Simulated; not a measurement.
# Al₂O₃: energy over the lattice constants a and c

How does the energy of Al₂O₃ (P-6m2, No. 187; 5 atoms in the cell) change over two coordinates at once? A grid of runs gives the map.

Computed with an electronic-structure code (DFT LDA+D3(BJ), scalar-relativistic, plane waves, PAW, unless a step's input says otherwise).

39 further runs of the same task are left out: 39 set aside as unsound or not needed.

## Step 1: The system as given

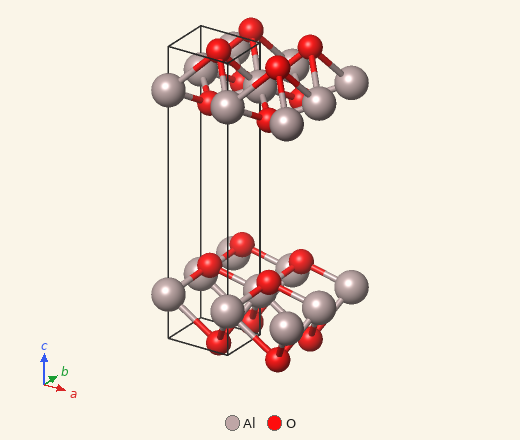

The starting structure, seen slightly off an axis (aluminium light grey, oxygen red). 2×2×1 cells are drawn. Atoms on the faces are drawn again on the opposite ones.

Coordinates:

```
Al O
1.0
     2.88432    0.00000    0.00000
    -1.44216    2.49790    0.00000
     0.00000    0.00000    9.33675
Al O
2 3
Direct
  0.00000 0.00000 0.14999
  0.00000 0.00000 0.85001
  0.33333 0.66667 0.22232
  0.66667 0.33333 0.00000
  0.33333 0.66667 0.77768
```

The structure comes from the Materials Project (structure only).

## Step 2: Quick check of gap, pressure and forces

Contents of input.yaml:

```yaml
crystal:
  lattice:
    - [2.8843249483, 0.0, 0.0]
    - [-1.4421624742, 2.497898678, 0.0]
    - [0.0, 0.0, 9.33675446]
  atoms:
    - { symbol: Al, position: [0.0, 0.0, 0.14999233] }
    - { symbol: Al, position: [0.0, 0.0, 0.85000767] }
    - { symbol: O, position: [0.33333333, 0.66666667, 0.22231692] }
    - { symbol: O, position: [0.66666667, 0.33333333, 0.0] }
    - { symbol: O, position: [0.33333333, 0.66666667, 0.77768308] }
basis:
  ecutwfc: 520.0
kpoints:
  mp_grid: { grid: [9, 9, 2] }
hamiltonian:
  xc: lda
  dispersion: d3bj
scf:
  occupations: { method: gaussian, width: 0.1 }
output:
  forces: true
  stress: true
  eigenvalues: true
```

Run with:

```console
dft run input.yaml --threads 1 --pin off --max-ram 2048MiB --backend cpu --events-out ev --progress --plain --runs-dir out
```

Output, shortened:

```text
Warning: the engine holds no damping parameters fitted to this dispersion correction and functional, so the run takes those fitted to pbe (hamiltonian.dispersion, under Limitations)
Warning: RAYON_NUM_THREADS=1 ignored (pool sized by the plan → 1); use --threads N
[...]
Pseudopotentials: kind: paw
Pseudopotential: Al, paw, valence charge 3, recommended cutoff 420 eV (normal), Al.paw
Pseudopotential: O, paw, valence charge 6, recommended cutoff 420 eV (normal), O.paw
Functional definition: SPW92
[...]
Crystal: 5 atoms, lattice volume = 67.269 Å³
Basis set: ecut = 520 eV, 1811 PW (Γ)
Bands: 17, of which v1, the nominal top of the filled ones, is band 12 counted from 1 (11 counted from 0)
Symmetry: 12 space group operations
Space group: P-6m2 (ITA 187), of the structure as read, at distance tolerance 4.1e-5 Å
[...]
SCF converged after 7 iterations
Free energy (F): -2699.348023 eV
[...]
E sigma→0 (E₀):  -2699.348023 eV
Fermi energy:    3.948164 eV
[...]
--- Forces (eV/Å), atoms counted from 1 ---
  atom   1  Al    -0.00000000    -0.00000000    -0.04185274
  atom   2  Al    -0.00000000    -0.00000000     0.04185274
  atom   3  O      0.00000000     0.00000000    -0.56193337
  atom   4  O      0.00000000    -0.00000000     0.00000000
  atom   5  O      0.00000000     0.00000000     0.56193337
[...]
--- Stress (GPa, compression-positive) ---
       -9.947071       0.000000       0.000000
        0.000000      -9.947071       0.000000
        0.000000       0.000000      -6.430001
  P = ⅓ Tr σ = -8.7747 GPa (-87.747 kbar)
--- Band table (eV; the first three rows and the last of 24) ---
  k-point 0: bands = ["-16.8765", "-15.8404", "-14.6053", "-3.4139", "-0.5630", "0.0775", "0.0775", "0.2996", "0.2996", "1.0486", "1.0486", "1.3137", "6.3232", "8.9491", "9.2354", "10.7261"]
[...]
```

Run time: 13 s. Hardware: 1 thread of Intel Xeon Platinum 8259CL at 2.50GHz (Skylake/Cascade Lake), shared host; peak memory 0.4 GiB.

Read-out: pressure -8.8 GPa, largest force 0.56 eV/Å, gap on this mesh 4.75 eV. With stress or forces this large, a rough relaxation on a coarse mesh goes ahead of the careful one.

## Step 3: Coarse relaxation

Edit input.yaml of step 2 so:

```diff
@@ -24 +24,6 @@
   eigenvalues: true
+relax:
+  adjacent_minimum: "off"
+  f_tol: 0.05
+  max_steps: 80
+  cell: { stress_tol: 0.5 }
```

Run with:

```console
dft run input.yaml --threads 1 --pin off --max-ram 2048MiB --backend cpu --events-out ev --progress --plain --runs-dir out
```

Output:

```text
Warning: the engine holds no damping parameters fitted to this dispersion correction and functional, so the run takes those fitted to pbe (hamiltonian.dispersion, under Limitations)
Warning: RAYON_NUM_THREADS=1 ignored (pool sized by the plan → 1); use --threads N
Engine: dft, x86_64-unknown-linux-gnu
[... 4 set-up lines as earlier in the session ...]
  exchange = slater_x
  correlation = pw_c
Crystal: 5 atoms, lattice volume = 67.269 Å³
Basis set: ecut = 520 eV, 1811 PW (Γ)
Bands: 17, of which v1, the nominal top of the filled ones, is band 12 counted from 1 (11 counted from 0)
[... 2 set-up lines as earlier in the session ...]
k-points: 24 of 162 (time reversal used)
Non-local potential: Al, projectors of the file, l = 0: 2, l = 1: 2, l = 2: 1
Non-local potential: O, projectors of the file, l = 0: 2, l = 1: 2, l = 2: 1
PAW form: soft (Blöchl's): semilocal exchange-correlation on the pseudo side does not see the compensation charge
PAW frozen core: Al, regenerated for the run's functional, and the local potential with it (the file was generated under x = pbe(κ = 0.804, μ = 0.2195149727645171), c = pbe(β = 0.06672455060314922))
PAW frozen core: O, regenerated for the run's functional, and the local potential with it (the file was generated under x = pbe(κ = 0.804, μ = 0.2195149727645171), c = pbe(β = 0.06672455060314922))
PAW one-centre angular grid: Al, 110 points (default); XC on 64 Gauss nodes
PAW one-centre angular grid: O, 110 points (default); XC on 64 Gauss nodes
Initial density: superposition of atomic densities (neutral atoms: chi_scale 0, normalization atom), corrected by the library's trained network
Initial wavefunctions: pseudopotential atomic-orbital guess
Functional: x = slater, c = lda
SCF iter   1: F=—  HF=-2699.377375 eV  |F-HF|=—  |Δ(HF+E_count)|=         —  Δρ=1.31e-2  dr2=1.09e-1  ethr=1.77e-3  ⟨swp⟩=7.6  Hψ=2803  notcnv=0
preconditioner: auto → none  [insulator: Δε(μ)=4.672 eV  Ē_g=15.640 eV  σ=0.100 eV  W_gap=1.00  n_scr=6 (ndim 8)  ℏωp=22.2 eV  f_vac=0.284  D(μ)=0.00/eV (n_scr^D=0)  ε∞_Penn≈3.0]
SCF iter   2: F=—  HF=-2699.352562 eV  |F-HF|=—  |Δ(HF+E_count)|=   2.48e-2  Δρ=7.35e-3  dr2=2.06e-2  ethr=4.55e-4  ⟨swp⟩=2.6  Hψ=962  notcnv=0  defer=24
SCF iter   3: F=—  HF=-2699.347085 eV  |F-HF|=—  |Δ(HF+E_count)|=   5.48e-3  Δρ=1.70e-3  dr2=1.12e-3  ethr=8.60e-5  ⟨swp⟩=2.2  Hψ=743  notcnv=0  defer=24
SCF iter   4: F=—  HF=-2699.348031 eV  |F-HF|=—  |Δ(HF+E_count)|=   9.46e-4  Δρ=1.03e-3  dr2=6.11e-4  ethr=4.67e-6  ⟨swp⟩=3.4  Hψ=908  notcnv=0  defer=24
SCF iter   5: F=—  HF=-2699.348014 eV  |F-HF|=—  |Δ(HF+E_count)|=   1.67e-5  Δρ=1.54e-4  dr2=9.34e-6  ethr=2.55e-6  ⟨swp⟩=2.2  Hψ=608  notcnv=0  defer=24
SCF iter   6: F=—  HF=-2699.348022 eV  |F-HF|=—  |Δ(HF+E_count)|=   7.35e-6  Δρ=4.58e-5  dr2=9.61e-7  ethr=3.89e-8  ⟨swp⟩=3.1  Hψ=853  notcnv=0  defer=24
SCF iter   7: F=-2699.348023 eV  HF=-2699.348023 eV  |F-HF|=8.37e-9  |Δ(HF+E_count)|=   1.49e-6  Δρ=1.47e-5  dr2=7.77e-8  ethr=4.17e-10  ⟨swp⟩=12.5  Hψ=2626  notcnv=0
SCF 1 converged in 7 iterations: F = -2699.348023 eV  dr2 = 7.77e-8
relax step   1: F+E_penalty+E_count = -2699.34802303 eV  Δ(F+E_penalty+E_count) = +0.000e0 eV  max|allowed force component| = 5.619e-1 eV/Å  Δτ_max = 0.0000 Å  P = -8.775 GPa  Ω = 67.269 Å³  (7 SCF iters, dr2 threshold 1.00e-7 eV, accepted)
Crystal: 5 atoms, lattice volume = 64.998 Å³
Basis set: ecut = 520 eV, 1739 PW (Γ)
Initial density: handed on by an earlier stage of this run
Initial wavefunctions: those handed on with the density
iter 1 solved again at ethr=6.44e-5 eV; its pass at ethr=3.10e-3 eV (dr2=1.55e-2 eV) is discarded
SCF iter   1: F=—  HF=-2699.436806 eV  |F-HF|=—  |Δ(HF+E_count)|=         —  Δρ=4.91e-3  dr2=1.69e-2  ethr=6.44e-5  ⟨swp⟩=2.1  Hψ=2827  notcnv=0
preconditioner: auto → none  [insulator: Δε(μ)=5.029 eV  Ē_g=16.082 eV  σ=0.100 eV  W_gap=1.00  n_scr=6 (ndim 8)  ℏωp=22.6 eV  f_vac=0.274  D(μ)=0.00/eV (n_scr^D=0)  ε∞_Penn≈3.0]
SCF iter   2: F=—  HF=-2699.432550 eV  |F-HF|=—  |Δ(HF+E_count)|=   4.26e-3  Δρ=3.33e-3  dr2=4.79e-3  ethr=6.44e-5  ⟨swp⟩=2.3  Hψ=854  notcnv=0
SCF iter   3: F=—  HF=-2699.431263 eV  |F-HF|=—  |Δ(HF+E_count)|=   1.29e-3  Δρ=7.42e-4  dr2=4.23e-4  ethr=2.00e-5  ⟨swp⟩=2.4  Hψ=669  notcnv=0
SCF iter   4: F=—  HF=-2699.431144 eV  |F-HF|=—  |Δ(HF+E_count)|=   1.19e-4  Δρ=5.37e-4  dr2=1.60e-4  ethr=1.76e-6  ⟨swp⟩=2.6  Hψ=699  notcnv=0
SCF iter   5: F=—  HF=-2699.431103 eV  |F-HF|=—  |Δ(HF+E_count)|=   4.10e-5  Δρ=7.69e-5  dr2=1.92e-6  ethr=6.65e-7  ⟨swp⟩=2.0  Hψ=664  notcnv=0
SCF iter   6: F=-2699.431103 eV  HF=-2699.431103 eV  |F-HF|=4.66e-8  |Δ(HF+E_count)|=   2.38e-7  Δρ=2.08e-5  dr2=2.21e-7  ethr=2.08e-9  ⟨swp⟩=8.6  Hψ=2444  notcnv=0
SCF 2 converged in 6 iterations: F = -2699.431103 eV  dr2 = 2.21e-7
relax step   2: F+E_penalty+E_count = -2699.43110294 eV  Δ(F+E_penalty+E_count) = -8.308e-2 eV  max|allowed force component| = 4.070e-1 eV/Å  Δτ_max = 0.0126 Å  P = -5.185 GPa  Ω = 64.998 Å³  energy of the carried Pulay correction = +1.106e-4 eV  (6 SCF iters, dr2 threshold 5.00e-7 eV, accepted)
Crystal: 5 atoms, lattice volume = 60.323 Å³
Basis set: ecut = 520 eV, 1605 PW (Γ)
iter 1 solved again at ethr=4.09e-4 eV; its pass at ethr=3.10e-3 eV (dr2=9.81e-2 eV) is discarded
SCF iter   1: F=—  HF=-2699.504981 eV  |F-HF|=—  |Δ(HF+E_count)|=         —  Δρ=1.34e-2  dr2=1.01e-1  ethr=4.09e-4  ⟨swp⟩=1.5  Hψ=2989  notcnv=0
preconditioner: auto → none  [insulator: Δε(μ)=5.503 eV  Ē_g=16.586 eV  σ=0.100 eV  W_gap=1.00  n_scr=6 (ndim 8)  ℏωp=23.4 eV  f_vac=0.240  D(μ)=0.00/eV (n_scr^D=0)  ε∞_Penn≈3.0]
SCF iter   2: F=—  HF=-2699.482974 eV  |F-HF|=—  |Δ(HF+E_count)|=   2.20e-2  Δρ=8.22e-3  dr2=2.55e-2  ethr=4.09e-4  ⟨swp⟩=2.6  Hψ=874  notcnv=0
SCF iter   3: F=—  HF=-2699.476394 eV  |F-HF|=—  |Δ(HF+E_count)|=   6.58e-3  Δρ=2.89e-3  dr2=3.08e-3  ethr=1.06e-4  ⟨swp⟩=2.5  Hψ=868  notcnv=0  defer=15
SCF iter   4: F=—  HF=-2699.476123 eV  |F-HF|=—  |Δ(HF+E_count)|=   2.71e-4  Δρ=1.57e-3  dr2=1.28e-3  ethr=1.28e-5  ⟨swp⟩=2.6  Hψ=700  notcnv=0  defer=15
SCF iter   5: F=—  HF=-2699.475820 eV  |F-HF|=—  |Δ(HF+E_count)|=   3.03e-4  Δρ=1.82e-4  dr2=9.41e-6  ethr=5.33e-6  ⟨swp⟩=2.0  Hψ=596  notcnv=0  defer=15
SCF iter   6: F=—  HF=-2699.475821 eV  |F-HF|=—  |Δ(HF+E_count)|=   6.54e-7  Δρ=5.80e-5  dr2=1.19e-6  ethr=3.92e-8  ⟨swp⟩=2.4  Hψ=724  notcnv=0  defer=15
SCF iter   7: F=-2699.475821 eV  HF=-2699.475821 eV  |F-HF|=6.49e-8  |Δ(HF+E_count)|=   3.07e-8  Δρ=1.49e-5  dr2=8.14e-8  ethr=2.08e-9  ⟨swp⟩=10.9  Hψ=2381  notcnv=0
SCF 3 converged in 7 iterations: F = -2699.475821 eV  dr2 = 8.14e-8
relax step   3: F+E_penalty+E_count = -2699.47582083 eV  Δ(F+E_penalty+E_count) = -4.472e-2 eV  max|allowed force component| = 7.063e-2 eV/Å  Δτ_max = 0.0747 Å  P = +1.212 GPa  Ω = 60.323 Å³  energy of the carried Pulay correction = +3.505e-4 eV  (7 SCF iters, dr2 threshold 5.00e-7 eV, accepted)
[... from here on, the SCF cycles and remarks between the steps are left out ...]
relax step   4: F+E_penalty+E_count = -2699.48539048 eV  Δ(F+E_penalty+E_count) = -9.570e-3 eV  max|allowed force component| = 9.149e-2 eV/Å  Δτ_max = 0.0421 Å  P = +0.854 GPa  Ω = 59.249 Å³  energy of the carried Pulay correction = +4.082e-4 eV  (6 SCF iters, dr2 threshold 5.00e-7 eV, accepted)
relax step   5: F+E_penalty+E_count = -2699.49715590 eV  Δ(F+E_penalty+E_count) = -1.177e-2 eV  max|allowed force component| = 1.154e-1 eV/Å  Δτ_max = 0.0579 Å  P = +1.391 GPa  Ω = 57.477 Å³  energy of the carried Pulay correction = +5.055e-4 eV  (6 SCF iters, dr2 threshold 5.00e-7 eV, accepted)
relax step   6: F+E_penalty+E_count = -2699.51257364 eV  Δ(F+E_penalty+E_count) = -1.542e-2 eV  max|allowed force component| = 1.323e-1 eV/Å  Δτ_max = 0.0658 Å  P = +1.599 GPa  Ω = 55.795 Å³  energy of the carried Pulay correction = +6.005e-4 eV  (7 SCF iters, dr2 threshold 5.00e-7 eV, accepted)
relax step   7: F+E_penalty+E_count = -2699.53307704 eV  Δ(F+E_penalty+E_count) = -2.050e-2 eV  max|allowed force component| = 1.731e-1 eV/Å  Δτ_max = 0.0774 Å  P = +2.194 GPa  Ω = 53.808 Å³  energy of the carried Pulay correction = +7.161e-4 eV  (7 SCF iters, dr2 threshold 5.00e-7 eV, accepted)
relax step   8: F+E_penalty+E_count = -2699.55923113 eV  Δ(F+E_penalty+E_count) = -2.615e-2 eV  max|allowed force component| = 2.022e-1 eV/Å  Δτ_max = 0.0841 Å  P = +2.668 GPa  Ω = 51.859 Å³  energy of the carried Pulay correction = +8.332e-4 eV  (7 SCF iters, dr2 threshold 5.00e-7 eV, accepted)
relax step   9: F+E_penalty+E_count = -2699.58783420 eV  Δ(F+E_penalty+E_count) = -2.860e-2 eV  max|allowed force component| = 2.167e-1 eV/Å  Δτ_max = 0.0867 Å  P = +3.136 GPa  Ω = 50.006 Å³  energy of the carried Pulay correction = +9.482e-4 eV  (7 SCF iters, dr2 threshold 5.00e-7 eV, accepted)
relax step  10: F+E_penalty+E_count = -2699.63070600 eV  Δ(F+E_penalty+E_count) = -4.287e-2 eV  max|allowed force component| = 9.255e-2 eV/Å  Δτ_max = 0.1876 Å  P = -0.031 GPa  Ω = 47.404 Å³  energy of the carried Pulay correction = +1.116e-3 eV  (7 SCF iters, dr2 threshold 5.00e-7 eV, accepted)
relax step  11: F+E_penalty+E_count = -2699.61198181 eV  Δ(F+E_penalty+E_count) = +1.872e-2 eV  max|allowed force component| = 1.998e-1 eV/Å  Δτ_max = 0.0819 Å  P = -3.844 GPa  Ω = 49.841 Å³  energy of the carried Pulay correction = +9.586e-4 eV  (7 SCF iters, dr2 threshold 5.00e-7 eV, rejected (line search))
relax step  12: F+E_penalty+E_count = -2699.63206950 eV  Δ(F+E_penalty+E_count) = -1.364e-3 eV  max|allowed force component| = 9.214e-2 eV/Å  Δτ_max = 0.0355 Å  P = +0.124 GPa  Ω = 47.931 Å³  energy of the carried Pulay correction = +1.081e-3 eV  (8 SCF iters, accepted)
relax step  13: F+E_penalty+E_count = -2699.63183663 eV  Δ(F+E_penalty+E_count) = +2.329e-4 eV  max|allowed force component| = 1.441e-1 eV/Å  Δτ_max = 0.0087 Å  P = -0.152 GPa  Ω = 47.873 Å³  energy of the carried Pulay correction = +1.085e-3 eV  (5 SCF iters, dr2 threshold 5.00e-7 eV, rejected (line search))
relax step  14: F+E_penalty+E_count = -2699.63252971 eV  Δ(F+E_penalty+E_count) = -4.602e-4 eV  max|allowed force component| = 1.342e-2 eV/Å  Δτ_max = 0.0042 Å  P = -0.027 GPa  Ω = 47.910 Å³  energy of the carried Pulay correction = +1.083e-3 eV  (6 SCF iters, accepted)
Initial wavefunctions: pseudopotential atomic-orbital guess (no wavefunctions were taken with the density)
iter 1 solved again at ethr=1.46e-7 eV; its pass at ethr=3.10e-3 eV (dr2=3.49e-5 eV) is discarded
SCF iter   1: F=—  HF=-2699.631247 eV  |F-HF|=—  |Δ(HF+E_count)|=         —  Δρ=2.13e-4  dr2=1.34e-6  ethr=1.46e-7  ⟨swp⟩=3.1  Hψ=3616  notcnv=0
preconditioner: auto → none  [insulator: Δε(μ)=4.803 eV  Ē_g=16.608 eV  σ=0.100 eV  W_gap=1.00  n_scr=4 (ndim 8)  ℏωp=26.3 eV  f_vac=0.057  D(μ)=0.00/eV (n_scr^D=0)  ε∞_Penn≈3.5]
SCF iter   2: F=—  HF=-2699.631249 eV  |F-HF|=—  |Δ(HF+E_count)|=   1.92e-6  Δρ=1.06e-4  dr2=3.33e-7  ethr=5.60e-9  ⟨swp⟩=1.2  Hψ=416  notcnv=0
SCF iter   3: F=—  HF=-2699.631249 eV  |F-HF|=—  |Δ(HF+E_count)|=   7.89e-7  Δρ=9.37e-6  dr2=3.82e-8  ethr=1.39e-9  ⟨swp⟩=2.1  Hψ=625  notcnv=0
SCF iter   4: F=-2699.631249 eV  HF=-2699.631249 eV  |F-HF|=1.41e-9  |Δ(HF+E_count)|=   1.06e-8  Δρ=2.58e-6  dr2=1.73e-9  ethr=2.08e-11  ⟨swp⟩=4.6  Hψ=2038  notcnv=0
SCF 15 converged in 4 iterations: F = -2699.631249 eV  dr2 = 1.73e-9
relax step  15: F+E_penalty+E_count = -2699.63124932 eV  Δ(F+E_penalty+E_count) = +1.280e-3 eV  max|allowed force component| = 1.392e-2 eV/Å  Δτ_max = 0.0000 Å  P = -0.014 GPa  Ω = 47.910 Å³  stress off target by 3.01e-2 GPa  SCF on the basis re-selected at this cell (its energy is not comparable with the rows above)  (4 SCF iters)
basis re-selected at this cell: Δ(F+E_penalty+E_count) = +1.280e-3 eV, ΔP = +0.013 GPa vs the last step (what re-selecting the basis moved, of the pressure what is left beyond the Pulay correction that the steps carried, after the strain that the cell walked since its last selection, with what the two solves' SCF thresholds leave and, on support functions, any second-order correction that the steps lacked; it is no measure of the basis error at this ecutwfc). The dense FFT grid was sized anew with the basis: this SCF ran on 24×24×54 points, the steps before it on 24×24×72, so part of this shift can come from that change (see relax.cell in the input reference). This SCF's stress stands 3.01e-2 GPa from its target on what of the cell is left free (relax.cell.stress_tol is 5.00e-1 GPa) and its largest allowed force component is 1.39e-2 eV/Å (relax.f_tol is 5.00e-2 eV/Å): within both
SCF converged after 4 iterations
Free energy (F): -2699.631249 eV
Harris-Foulkes:  -2699.631249 eV  (|F-HF|=1.41e-9)
Internal energy: -2699.631249 eV  (E = F + TS)
E sigma→0 (E₀):  -2699.631249 eV
Fermi energy:    8.254673 eV
--- Per-component energies (eV) ---
  E_band       = -17.436748
  E_kinetic    = 587.518256
  E_local      = -1238.661182  (includes V_loc(G=0)·N_el)
  E_nonlocal   = 171.221302
  E_hartree    = 464.547628
  E_xc         = -301.567283
  E_vxc        = -345.265217  (∫ρ·V_xc dr)
  E_paw        = -1330.712255  (= ΣΔE_a)
  E_vpaw       = -121.348003  (= ΣTr[D̂ρ^β])
  E_aug_tail   = 0.002295  (compensation charges beyond the density's cutoff)
  E_ewald      = -1051.329288
  E_disp       = -1.052920  (pairwise vdW)
  E_core_change = 0.402198  (= ΣΔE_core)
  E_smearing   = -0.000000  (= −TS)
  E_closure    = 0.000000  (closes the sum)
  Σ components = -2699.631249   (vs F -2699.631249, Δ=0.00e0)
--- Forces (eV/Å), atoms counted from 1 ---
  atom   1  Al     0.00000000     0.00000000    -0.00748587
  atom   2  Al    -0.00000000     0.00000000     0.00748587
  atom   3  O      0.00000000    -0.00000000     0.01392296
  atom   4  O     -0.00000000     0.00000000     0.00000000
  atom   5  O      0.00000000    -0.00000000    -0.01392296
  max |Σ_I F_I| component: 3.33e-16 eV/Å
--- Stress (GPa, compression-positive) ---
       -0.030062      -0.000000       0.000000
        0.000000      -0.030062       0.000000
        0.000000       0.000000       0.017567
  P = ⅓ Tr σ = -0.0142 GPa (-0.142 kbar)
--- Band table (eV; the first three rows and the last of 24) ---
  k-point 0: bands = ["-13.4729", "-12.0856", "-10.9427", "0.3595", "2.7650", "3.9190", "3.9190", "4.3094", "4.3094", "4.8774", "4.8774", "5.7462", "10.6537", "13.4275", "14.6899", "18.0921", "19.8950"]
  k-point 1: bands = ["-13.4349", "-12.2122", "-10.8362", "0.0261", "3.9285", "3.9501", "3.9501", "4.2562", "4.2562", "4.6829", "4.8997", "4.8997", "11.2343", "13.2131", "14.2515", "18.7306", "20.1649"]
  k-point 2: bands = ["-13.3042", "-11.9583", "-10.8767", "0.4308", "2.5052", "3.5872", "3.7565", "3.7581", "4.2138", "4.3066", "4.8309", "5.8504", "11.3873", "13.8892", "15.1558", "17.8022", "19.1875"]
  k-point 23: bands = ["-10.9890", "-10.7568", "-10.7100", "-0.3093", "0.0562", "1.0164", "1.3106", "1.6034", "2.5898", "3.9808", "4.0010", "5.8198", "15.1876", "15.5618", "16.5809", "17.5218", "18.2857"]
--- Relaxed structure (14 steps of the walk, 12 accepted, 1 SCFs on fresh bases) ---
  F+E_penalty+E_count = -2699.63124932 eV   max|allowed force component| = 1.392e-2 eV/Å   (the final SCF, on the basis selected at the relaxed cell)
  cell:  # Å, volume = 47.9095 Å³
    - [2.822013705812084, 2.824386408589948e-11, 0.0]
    - [-1.411006852930502, 2.443935559047008, 0.0]
    - [0.0, 0.0, 6.946611907709695]
  atoms:
    - { symbol: Al, position: [3.7007434223103596e-17, -4.2188474819950657e-17, 0.19636596118238164] }
    - { symbol: Al, position: [3.7007434223103596e-17, -4.2188474819950657e-17, 0.8036340388176184] }
    - { symbol: O, position: [0.33333333333333337, 0.6666666666666665, 0.2927412586735812] }
    - { symbol: O, position: [0.6666666666666667, 0.3333333333333333, 2.972722023968585e-19] }
    - { symbol: O, position: [0.33333333333333337, 0.6666666666666665, 0.7072587413264186] }
```

Wall time 76 s (1 thread of Intel Xeon Platinum 8259CL at 2.50GHz (Skylake/Cascade Lake), shared host); peak memory 0.41 GiB.

The steps of the relaxation:

| step | E - E(step 1) (eV/cell) | largest force component (eV/Å) | pressure (GPa) | volume (Å³) |
| --- | --- | --- | --- | --- |
| 1 | 0.0000 | 0.5619 | -8.77 | 67.27 |
| 2 | -0.0831 | 0.4070 | -5.18 | 65.00 |
| 3 | -0.1278 | 0.0706 | 1.21 | 60.32 |
| 4 | -0.1374 | 0.0915 | 0.85 | 59.25 |
| 5 | -0.1491 | 0.1154 | 1.39 | 57.48 |
| 6 | -0.1646 | 0.1323 | 1.60 | 55.79 |
| 7 | -0.1851 | 0.1731 | 2.19 | 53.81 |
| 8 | -0.2112 | 0.2022 | 2.67 | 51.86 |
| 9 | -0.2398 | 0.2167 | 3.14 | 50.01 |
| 10 | -0.2827 | 0.0925 | -0.03 | 47.40 |
| 11 | -0.2640 | 0.1998 | -3.84 | 49.84 |
| 12 | -0.2840 | 0.0921 | 0.12 | 47.93 |
| 13 | -0.2838 | 0.1441 | -0.15 | 47.87 |
| 14 | -0.2845 | 0.0134 | -0.03 | 47.91 |
| 15 | -0.2832 | 0.0139 | -0.01 | 47.91 |

Step 1 is the start. Step 15 repeats the geometry before it on a plane-wave basis chosen anew for that cell, so its energy need not be comparable with the rows above. Steps 11, 13 were tried and not accepted.

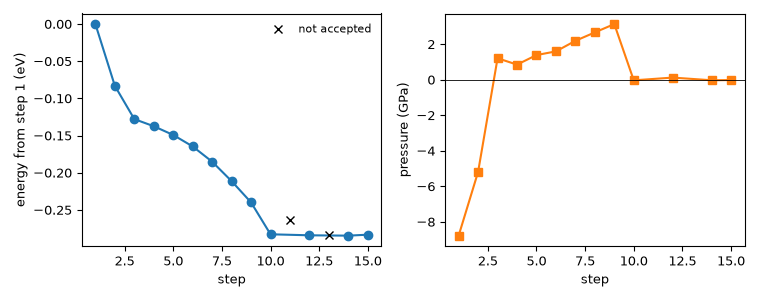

Energy and pressure along the relaxation.

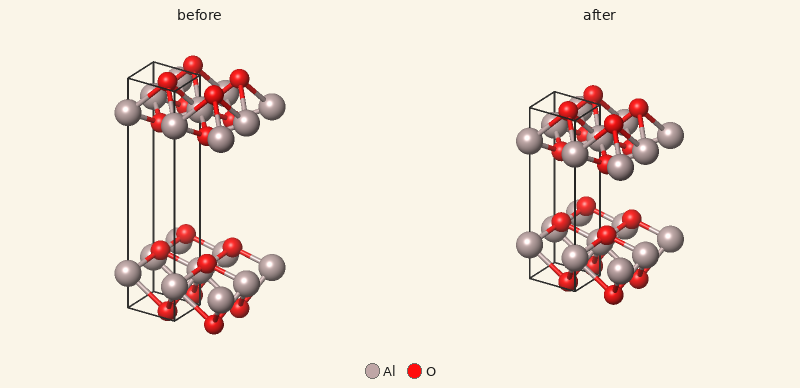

The structure before (left) and after (right) the relaxation, drawn at the same scale.

|  | before | after | change |
| --- | --- | --- | --- |
| a (Å) | 2.884 | 2.822 | -2.2 % |
| b (Å) | 2.884 | 2.822 | -2.2 % |
| c (Å) | 9.337 | 6.947 | -25.6 % |
| volume (Å³/atom) | 13.45 | 9.58 | -28.8 % |
| shortest distance (Å) | 1.797 | 1.761 | -2.0 % |
| space group (0.01 Å) | P-6m2 | P-6m2 | same |

Forces and stress were held to the start's 12 operations: a distortion of lower symmetry was not tested.

[end of part 1 of 3]
